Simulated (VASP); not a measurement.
# Y2Ti2S2O5: the band gap up a ladder of functionals, part 4 of 4

How does the gap of Y2Ti2S2O5 depend on the functional? The start is a computed cell from the Materials Project.

VASP 6.6.1, plane waves and PAW; the level of theory is named at each step.

So far, least gap on mesh and path (eV): step 2 (bands, level LDA, k 4×4×4) 0.659; step 3 (bands, level r2SCAN, k 4×4×4) 1.19; step 4 (bands, level TB-mBJ, k 4×4×4) 1.67; step 5 (bands, level SCAN, k 4×4×4) 1.20.

## Step 8: Bands with LDA + SOC

This step: LDA, spin-orbit coupling; plane waves and PAW (Y_sv, Ti_sv, S, O) (VASP 6.6.1).

Spin-orbit coupling needs spinors and the noncollinear program, where each band holds one electron.

Input file INCAR:

```
SYSTEM = Y2Ti2S2O5
PREC = Accurate
ENCUT = 520
EDIFF = 1E-06
NELM = 100
ISMEAR = 0
SIGMA = 0.02
LREAL = .FALSE.
ALGO = Normal
GGA = CA
LNONCOLLINEAR = .TRUE.
MAGMOM = 0 0 0 0 0 0 0 0 0 0 0 0 0 0 0 0 0 0 0 0 0 0 0 0 0 0 0 0 0 0 0 0 0
NBANDS = 110
GGA_COMPAT = .FALSE.
LASPH = .TRUE.
LSORBIT = .TRUE.
LMAXMIX = 4
LORBIT = 11
LWAVE = .FALSE.
LCHARG = .FALSE.
KPAR = 8
```

Input file POSCAR:

```
Y2Ti2S2O5
1.0
    0.0000000000     -3.7960040000      0.0000000000
   -3.7960040000      0.0000000000      0.0000000000
    1.8980020000     -1.8980020000    -11.5453300000
Y Ti S O
2 2 2 5
Direct
    0.6666980000      0.3333020000      0.6666040000
    0.3333020000      0.6666980000      0.3333960000
    0.9214930000      0.0785070000      0.1570140000
    0.0785070000      0.9214930000      0.8429860000
    0.7947520000      0.2052480000      0.4104960000
    0.2052480000      0.7947520000      0.5895040000
    0.0000000000      0.0000000000      0.0000000000
    0.9008050000      0.5991950000      0.1983900000
    0.5991950000      0.9008050000      0.8016100000
    0.4008050000      0.0991950000      0.1983900000
    0.0991950000      0.4008050000      0.8016100000
```

Input file KPOINTS:

```
Automatic mesh
0
Gamma
5 5 5
0 0 0
```

Input file KPOINTS_OPT:

```
Line mode
12
Line-mode
Reciprocal
  0.00000000   0.00000000   0.00000000 GAMMA
 -0.50000000  -0.50000000   0.00000000 X

 -0.50000000  -0.50000000   0.00000000 X
 -0.48648704  -0.51351296   0.01351296 Y

 -0.48648704  -0.51351296   0.01351296 Y
  0.00000000  -0.51351296   0.25675648 S

  0.00000000  -0.51351296   0.25675648 S
  0.00000000   0.00000000   0.00000000 GAMMA

  0.00000000   0.00000000   0.00000000 GAMMA
  0.00000000   0.00000000  -0.50000000 Z

  0.00000000   0.00000000  -0.50000000 Z
  0.00000000  -0.48648704  -0.25675648 S1

  0.00000000  -0.48648704  -0.25675648 S1
  0.00000000  -0.50000000   0.00000000 N

  0.00000000  -0.50000000   0.00000000 N
 -0.50000000  -0.50000000  -0.25000000 P

 -0.50000000  -0.50000000  -0.25000000 P
 -0.48648704  -0.48648704  -0.50000000 Y1

 -0.48648704  -0.48648704  -0.50000000 Y1
  0.00000000   0.00000000  -0.50000000 Z

 -0.50000000  -0.50000000   0.00000000 X
 -0.50000000  -0.50000000  -0.25000000 P
```

PAW data sets: Y_sv, Ti_sv, S and O (PBE family, release 64).

Command:

```bash
$ mpirun -np 8 vasp_ncl
```

Log:

```text
[... set-up lines as in an earlier step ...]
 entering main loop
       N       E                     dE             d eps       ncg     rms          rms(c)
DAV:   1     0.101968510664E+04    0.10197E+04   -0.42839E+04  3960   0.168E+03
DAV:   2     0.650041118512E+02   -0.95468E+03   -0.90067E+03  4136   0.491E+02
DAV:   3    -0.108423055681E+03   -0.17343E+03   -0.16952E+03  5074   0.189E+02
DAV:   4    -0.122244055925E+03   -0.13821E+02   -0.13780E+02  5872   0.534E+01
[...]
DAV:  16    -0.102399832186E+03   -0.15405E-06   -0.19956E-05  5594   0.256E-02    0.124E-02
DAV:  17    -0.102399833477E+03   -0.12908E-05   -0.57422E-06  4536   0.119E-02    0.598E-03
DAV:  18    -0.102399833423E+03    0.53426E-07   -0.18438E-06  3658   0.819E-03
   1 F= -.10239983E+03 E0= -.10239983E+03  d E =-.996334E-16  mag=     0.0000     0.0000    -0.0000
 Start KPOINTS_OPT (optional k-point list driver)
k-point batch [1-18\132]
       N       E                     dE             ncg
DAV:   1    -0.600252150249E+03   -0.39491E+05     3960
DAV:   2    -0.165453199253E+05   -0.15945E+05     4096
DAV:   3    -0.191951482359E+05   -0.26498E+04     5514
DAV:   4    -0.194801738432E+05   -0.28503E+03     5770
[...]
DAV:   9    -0.195041183766E+05   -0.12584E-03     5256
DAV:  10    -0.195041183860E+05   -0.93149E-05     4528
DAV:  11    -0.195041183866E+05   -0.65678E-06     2800
[...]
k-point batch [127-132\132]
       N       E                     dE             ncg
DAV:   1     0.223875314273E+05   -0.19499E+05     1320
DAV:   2     0.171049485855E+05   -0.52826E+04     1368
DAV:   3     0.162240646559E+05   -0.88088E+03     1848
DAV:   4     0.161342569975E+05   -0.89808E+02     1848
[...]
DAV:   9     0.161271090819E+05   -0.41060E-04     1696
DAV:  10     0.161271090790E+05   -0.28879E-05     1496
DAV:  11     0.161271090788E+05   -0.18072E-06      896
```

Elapsed: 9.3 min, on 8 MPI ranks of Intel Xeon 6975P-C (Granite Rapids), shared host; peak memory 9 GiB.

OUTCAR, selected parts (step 8):

```text
  Total       -9.2435774     -9.2435774     -8.9362643      0.0000000      0.0000000     -0.0000000
  in kB      -89.0206968    -89.0206968    -86.0611042      0.0000000      0.0000000     -0.0000000
  external PRESSURE =     -88.0341659 kB  Pullay stress =       0.0000000 kB

 POSITION                                       TOTAL-FORCE (eV/Angst)
 -----------------------------------------------------------------------------------
     -0.00000     -3.79600     -7.69616         0.000000      0.000000     -0.418540
     -1.89800     -1.89800     -3.84917         0.000000      0.000000      0.418540
     -0.00000     -3.79600     -1.81278        -0.000000      0.000000      0.016144
     -1.89800     -1.89800     -9.73255         0.000000     -0.000000     -0.016144
      0.00000     -3.79600     -4.73931         0.000000     -0.000000      0.129347
     -1.89800     -1.89800     -6.80602        -0.000000      0.000000     -0.129347
      0.00000      0.00000      0.00000         0.000000      0.000000     -0.000000
     -1.89800     -3.79600     -2.29048        -0.000000      0.000000     -0.181950
     -1.89800     -3.79600     -9.25485         0.000000     -0.000000      0.181950
      0.00000     -1.89800     -2.29048        -0.000000      0.000000     -0.181950
      0.00000     -1.89800     -9.25485         0.000000     -0.000000      0.181950
 -----------------------------------------------------------------------------------
    total drift:                               -0.000000      0.000000     -0.000000

  FREE ENERGIE OF THE ION-ELECTRON SYSTEM (eV)
  ---------------------------------------------------
  free  energy   TOTEN  =      -102.3998334232 eV

[...]
5        0.000   0.000   0.000   0.000   0.000
    6        0.000  -0.000   0.000   0.000  -0.000
    7        0.000  -0.000   0.000   0.000  -0.000
    8        0.000   0.000   0.000   0.000   0.000
    9        0.000   0.000   0.000   0.000   0.000
   10       -0.000   0.000   0.000   0.000  -0.000
   11        0.000   0.000   0.000   0.000   0.000
--------------------------------------------------
tot          0.000   0.000   0.000   0.000   0.000

 magnetization (y)
# of ion       s       p       d       f       tot
--------------------------------------------------
    1        0.000   0.000   0.000   0.000   0.000
    2        0.000   0.000   0.000   0.000   0.000
    3        0.000   0.000  -0.000   0.000   0.000
    4        0.000   0.000  -0.000   0.000   0.000
    5       -0.000  -0.000   0.000   0.000  -0.000
    6       -0.000   0.000   0.000   0.000  -0.000
    7        0.000   0.000   0.000   0.000   0.000
    8        0.000   0.000   0.000   0.000   0.000
    9       -0.000   0.000   0.000   0.000   0.000
   10       -0.000  -0.000   0.000   0.000  -0.000
   11        0.000   0.000   0.000   0.000   0.000
--------------------------------------------------
tot         -0.000   0.000   0.000   0.000   0.000

 magnetization (z)
# of ion       s       p       d       f       tot
--------------------------------------------------
    1        0.000   0.000   0.000   0.000   0.000
    2        0.000   0.000   0.000   0.000   0.000
    3        0.000   0.000   0.000   0.000   0.000
    4        0.000   0.000   0.000   0.000   0.000
    5        0.000   0.000   0.000   0.000   0.000
    6        0.000   0.000   0.000   0.000   0.000
    7        0.000   0.000   0.000   0.000   0.000
    8        0.000   0.000   0.000   0.000   0.000
    9        0.000   0.000   0.000   0.000   0.000
   10       -0.000   0.000   0.000   0.000  -0.000
   11        0.000   0.000   0.000   0.000   0.000
--------------------------------------------------
tot          0.000   0.000   0.000   0.000   0.000

[... 1 part as in an earlier step ...]

[... 2 further parts left out ...]
[key lines of the parts left out:]
E-fermi :   3.9905
```

Electronic bands along the path, in eV, zero at the valence-band top; v1 is the highest filled band, c1 the lowest empty one:

```tsv
point	v4	v3	v2	v1	c1	c2	c3	c4
Γ	-0.08	-0.08	0.00	0.00	0.62	0.62	0.64	0.64
X	-1.29	-1.29	-1.26	-1.26	1.56	1.56	1.57	1.57
Y	-1.28	-1.28	-1.27	-1.27	1.55	1.55	1.57	1.57
S	-0.96	-0.96	-0.91	-0.91	1.53	1.53	1.93	1.93
Γ	-0.08	-0.08	0.00	0.00	0.62	0.62	0.64	0.64
Z	-0.08	-0.08	0.00	0.00	0.62	0.62	0.64	0.64
S1	-0.96	-0.96	-0.91	-0.91	1.53	1.53	1.93	1.93
N	-1.01	-1.01	-0.85	-0.85	1.53	1.53	1.93	1.93
P	-1.27	-1.27	-1.27	-1.27	1.56	1.56	1.57	1.57
Y1	-1.28	-1.28	-1.27	-1.27	1.55	1.55	1.57	1.57
Z	-0.08	-0.08	0.00	0.00	0.62	0.62	0.64	0.64
jump to X	-1.29	-1.29	-1.26	-1.26	1.56	1.56	1.57	1.57
P	-1.27	-1.27	-1.27	-1.27	1.56	1.56	1.57	1.57
```

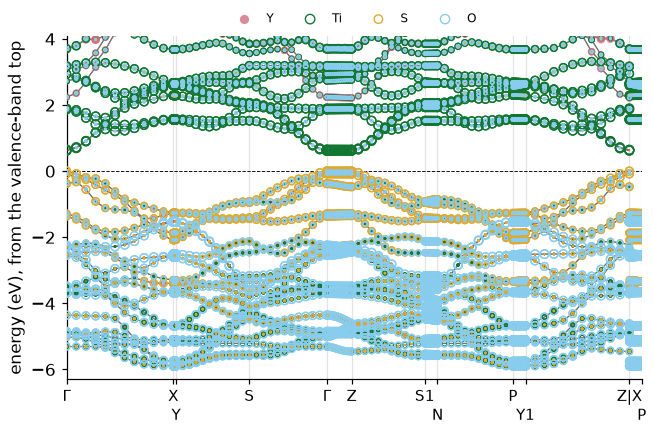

Electronic bands along the path; dots are coloured as in the legend, and their area grows with the weight.

The gap is 0.62 eV, direct at Γ. Against LDA that is -0.04 eV, on another mesh; this run took 4.7 times the core time.

## Step 9: The ladder as a table

This step: ladder of functionals on one cell; plane waves and PAW (VASP 6.6.1).

No new run; the numbers come from the runs before.

A gap of 0 means none; cost is the wall time of each run, as given at its step, times its ranks, without the set-up around it. Results by level, by row:

```tsv
level	gap (eV)	least direct gap (eV)	pressure (GPa)	cost (core minutes)
LDA	0.659	0.659	-8.78	15.7
r2SCAN	1.193	1.194	-2.72	43.1
TB-mBJ	1.667	1.667	-	32.9
SCAN	1.199	1.199	-3.39	48.8
LDA + SOC	0.62	0.62	-8.8	74
```

## Step 10: Summary of results

```json
{
 "gap, LDA": "0.659 eV",
 "gap, r2SCAN": "1.19 eV",
 "gap, TB-mBJ": "1.67 eV",
 "gap, SCAN": "1.20 eV",
 "gap, LDA + SOC": "0.620 eV"
}
```

What this shows: For Y2Ti2S2O5, without spin-orbit coupling, the functional decides between a gap of 0.659 eV (LDA) and 1.67 eV (TB-mBJ), while across these levels the cost spans a factor of 3.1. Spin-orbit coupling changes the LDA gap by -0.04 eV (the two runs use different meshes). All levels use one geometry, and one mesh but for spin-orbit runs, kept coarse to afford the hybrids, so no gap here is fully converged. Costs come from a shared host. Not obtained: HSE06, because the run hit its time limit. These are single-particle gaps of a static lattice, without excitons or temperature.

[Lines on the potential files, build, host, timing and source positions are cut from VASP's logs without a mark.]

[Logs are printed without paths, hosts, clocks, repeated set-up lines and the standing remarks that a program may print on its own settings, such as how far it seeks lower states.]

[Hosts, paths, dates, database ids (printed as entryN), source tags and the programs' standing remarks are cut or masked in the printed files.]

[A measured line is paired with the nearest computed mode of its activity, which favours agreement.]

[In band tables of VASP the shares of atoms and orbitals are scaled to a sum of 1 inside the atoms' spheres.]
